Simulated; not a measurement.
# MnO (Manganosite): which magnetic order is lowest, part 2 of 2

A self-consistent run ends on one state, which hangs on the start. Several orders of MnO (Manganosite) are therefore started and their energies compared.

Plane-wave spin-polarised DFT; first run at PBEsol with U = 4 eV on Mn d; each input names its own settings.

So far, largest site moment (μB): step 2 (start 1: ferro +) 4.27; step 3 (start 2: antiferro q=(0,0,1/2) +−) 4.23.

### 4. Order 3, typed as antiferro q=(0,1/2,1/2) +−

Level of this step: PBEsol with U = 4 eV on Mn d; plane-wave spin-polarised DFT, collinear, default PAW files, self-consistent single point.

The density is converged from the given moments; the state reached depends on that start.

The shells start from the occupation matrices of the lowest run so far, in the hope that the orders share one orbital state.

This order needs a doubled cell of 4 atoms.

This run holds the same structure in another cell (b 3.144 → 6.288 Å, c 6.288 → 5.445 Å, α 60.0 → 30.0°, β 60.0 → 54.7°).

The input, input.yaml:

```yaml
crystal:
  lattice:
    - [0.0, 2.223, 2.223]
    - [4.446, 0.0, 4.446]
    - [4.446, 2.223, 2.223]
  atoms:
    - { symbol: Mn, position: [0.0, 0.0, 0.0], spin: 4.5 }
    - { symbol: Mn, position: [0.0, 0.5, 0.0], spin: -4.5 }
    - { symbol: O, position: [0.5, 0.0, 0.5] }
    - { symbol: O, position: [0.5, 0.5, 0.5] }
magnetization:
  spin_polarized: true
kpoints:
  mp_grid: { grid: [10, 5, 10] }
hamiltonian:
  xc: pbesol
  hubbard:
    occupation_matrices:
      a0_more:
        matrix:
          - [0.9932, 0.0002, 0.0002, 0.0, -0.0003]
          - [0.0002, 0.9962, -0.0001, 0.0003, -0.0001]
          - [0.0002, -0.0001, 0.9962, -0.0003, -0.0001]
          - [0.0, 0.0003, -0.0003, 0.9932, 0.0]
          - [-0.0003, -0.0001, -0.0001, 0.0, 0.9962]
      a0_less:
        matrix:
          - [0.0983, -0.0009, -0.0009, 0.0, 0.0017]
          - [-0.0009, 0.0329, -0.0003, -0.0015, -0.0003]
          - [-0.0009, -0.0003, 0.0329, 0.0015, -0.0003]
          - [0.0, -0.0015, 0.0015, 0.0983, 0.0]
          - [0.0017, -0.0003, -0.0003, 0.0, 0.0329]
    sites:
      - { site: 0, l: d, u_eff: 4.0, starting_ns: [{ spin: up, occupation_matrix: a0_more }, { spin: down, occupation_matrix: a0_less }] }
      - { site: 1, l: d, u_eff: 4.0, starting_ns: [{ spin: up, occupation_matrix: a0_less }, { spin: down, occupation_matrix: a0_more }] }
scf:
  occupations: { method: fermi_dirac, width: 0.05 }
  lower_state_search: "off"
checkpoint:
  write: ground.run
  compress: false
  write_wavefunctions: false
  write_every: 100000
```

Run with:

```
> dft run input.yaml --threads 4 --pin off --max-ram 8192MiB --backend cpu --events-out ev --progress --plain --runs-dir out
```

Numbers of over 12 decimals in the logs are rounded to 6 here.

The log of the run:

```text
[...]
Free energy (F): -8857.367327 eV
[...]
Internal energy: -8857.367301 eV  (E = F + TS)
E sigma→0 (E₀):  -8857.367314 eV
Entropy (-TS):   -0.000026 eV (-0.007 meV/atom)
Fermi energy:    13.035956 eV
[...]
--- Specified on-site occupations, and those of the state reported ---
  electrons in the specified blocks: 10.5406 specified, 10.5039 found
[...]
Occupation matrices written to <dir>
[key lines of the parts left out:]
SCF converged after 10 iterations
Magnetization: 0.0000 μB (21.0000 up, 21.0000 down)
```

The job ended after 5.1 s (4 threads of Arm Neoverse V2, shared host; peak memory 0.74 GiB; 18 s of CPU time).

Site moment by atom:

```tsv
atom	site moment (μB)
Mn1	4.26
Mn2	-4.26
O3	-0.06
O4	0.06
```

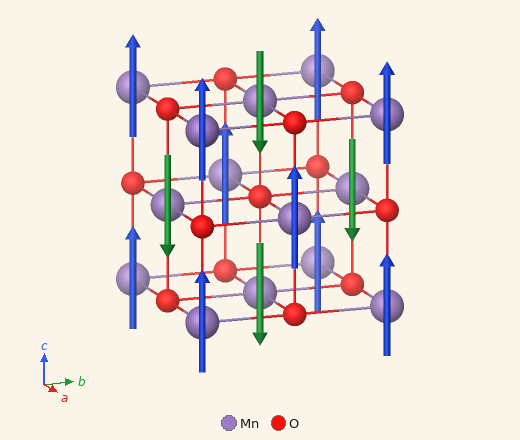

Site moment as arrows, the longest 4.26 μB. Up and down stand for the sign. Arrows give size and sign along the axis of quantisation, drawn up and down the page. The two directions have two colours. Some periodic images of atoms are drawn too.

The run ends antiferromagnetic, with moments up to 4.26 μB, 24.6 meV an atom below the first run in free energy.

### 5. Start 4: ferro +

The same order again, its shells started from the orbital state of the lowest run.

input.yaml, as its differences from that of step 4:

```diff
@@ -3,8 +3,6 @@
     - [0.0, 2.223, 2.223]
-    - [4.446, 0.0, 4.446]
-    - [4.446, 2.223, 2.223]
+    - [2.223, 0.0, 2.223]
+    - [2.223, 2.223, 0.0]
   atoms:
     - { symbol: Mn, position: [0.0, 0.0, 0.0], spin: 4.5 }
-    - { symbol: Mn, position: [0.0, 0.5, 0.0], spin: -4.5 }
-    - { symbol: O, position: [0.5, 0.0, 0.5] }
     - { symbol: O, position: [0.5, 0.5, 0.5] }
@@ -13,3 +11,3 @@
 kpoints:
-  mp_grid: { grid: [10, 5, 10] }
+  mp_grid: { grid: [10, 10, 10] }
 hamiltonian:
@@ -34,3 +32,2 @@
       - { site: 0, l: d, u_eff: 4.0, starting_ns: [{ spin: up, occupation_matrix: a0_more }, { spin: down, occupation_matrix: a0_less }] }
-      - { site: 1, l: d, u_eff: 4.0, starting_ns: [{ spin: up, occupation_matrix: a0_less }, { spin: down, occupation_matrix: a0_more }] }
 scf:
```

The log of the run:

```text
[...]
Crystal: 2 atoms, lattice volume = 21.971 Å³
Basis set: ecut = 420 eV, 411 PW (Γ)
Bands: 17, of which v1, the nominal top of the filled ones, is band 11 counted from 1 (10 counted from 0)
Symmetry: 4 space group operations
k-points: 282 of 1000
[...]
Starting moments: Σ|m| = 4.5 μB on 1 of 2 sites
[...]
Free energy (F): -4428.634369 eV
[...]
Internal energy: -4428.634121 eV  (E = F + TS)
E sigma→0 (E₀):  -4428.634245 eV
Entropy (-TS):   -0.000249 eV (-0.124 meV/atom)
Fermi energy:    12.818873 eV
[...]
--- Specified on-site occupations, and those of the state reported ---
  electrons in the specified blocks: 5.2703 specified, 5.2536 found
[...]
Occupation matrices written to <dir>
[key lines of the parts left out:]
SCF converged after 11 iterations
Magnetization: 5.0000 μB (13.0000 up, 8.0000 down)
```

The job ended after 3.4 s (4 threads; peak memory 0.46 GiB).

The run ends ferromagnetic, with moments up to 4.27 μB.

It ends on the same state as the earlier run of this order.

### 6. The states side by side

Lowest of the starts tried; no proof of the ground state. Ranking, by row:

```tsv
typed order	final state	order kept	energy over the lowest (meV an atom)	energy (meV a magnetic atom)	largest moment (μB)	net moment (μB a cell)	atoms
antiferro q=(0,0,1/2) +-	antiferromagnetic	yes	0	0	4.226	0	4
antiferro q=(0,1/2,1/2) +-	antiferromagnetic	yes	10.4	20.79	4.255	0	4
ferro +	ferromagnetic	yes	35.04	70.09	4.268	5	2
```

### 7. Do the couplings give these energies?

Couplings from a run on the lowest state (constrained moments), the nearest shells, then any above a tenth of the largest J:

```tsv
pair	distance (Å)	mean J (meV)	range within the shell (meV)
Mn–Mn	3.14	-3.22	0.34
Mn–Mn	4.45	-2.25	0
Mn–Mn	5.45	-0.00637	0.012
Mn–Mn	6.29	-0.0769	0.0084
Mn–Mn	7.03	-0.0421	0.0066
Mn–Mn	7.70	-0.00699	0
Mn–Mn	8.32	-0.00103	0
Mn–Mn	8.89	0.00523	0
```

With E = −Σ J e·e over ordered pairs, summed pair by pair out to 9.43 Å, the orders cost (meV a magnetic atom):

```tsv
typed order	self-consistent	from the couplings
antiferro q=(0,0,1/2) +-	0.0	0.0
antiferro q=(0,1/2,1/2) +-	20.8	16.1
ferro +	70.1	69.3
```

### 8. What came out

```
lowest state found                : antiferromagnetic (typed antiferro q=(0,0,1/2) +−)
largest site moment in that state : 4.23 μB
net moment a cell in that state   : 0 μB
next state                        : antiferromagnetic, 20.8 meV a magnetic atom higher
```

What this shows: Of the runs that finished, the antiferromagnetic state from the start «antiferro q=(0,0,1/2) +−» lies lowest, with moments up to 4.23 μB, 21 meV a magnetic atom below the next, another antiferromagnetic state. The moments on Mn change by no more than 1 % between the orders, so they keep their size. The couplings rank the orders as the self-consistent runs do; the largest miss is 4.72 meV, on an order at 20.8 meV.

**Limits.** Only 3 distinct collinear end states were compared; further patterns, canted and longer-period orders are not in the ranking. The cell is a database entry; whether it is the phase that this substance takes at low temperature was not checked, so the results belong to this structure alone. The program's own search for lower states was off in the run that this rests on.

[Logs and program files are shortened in this print: banners, set-up blocks, solver, clock and traceback lines can be left out without a mark of their own.]

[Logs are printed without paths, hosts, clocks, repeated set-up lines and the standing remarks that a program may print on its own settings, such as how far it seeks lower states.]

[Hosts, paths, dates, database ids (printed as entryN), source tags and the programs' standing remarks are cut or masked in the printed files.]

[Where a cell is said to come from a database of computed structures, the database is the Materials Project.]
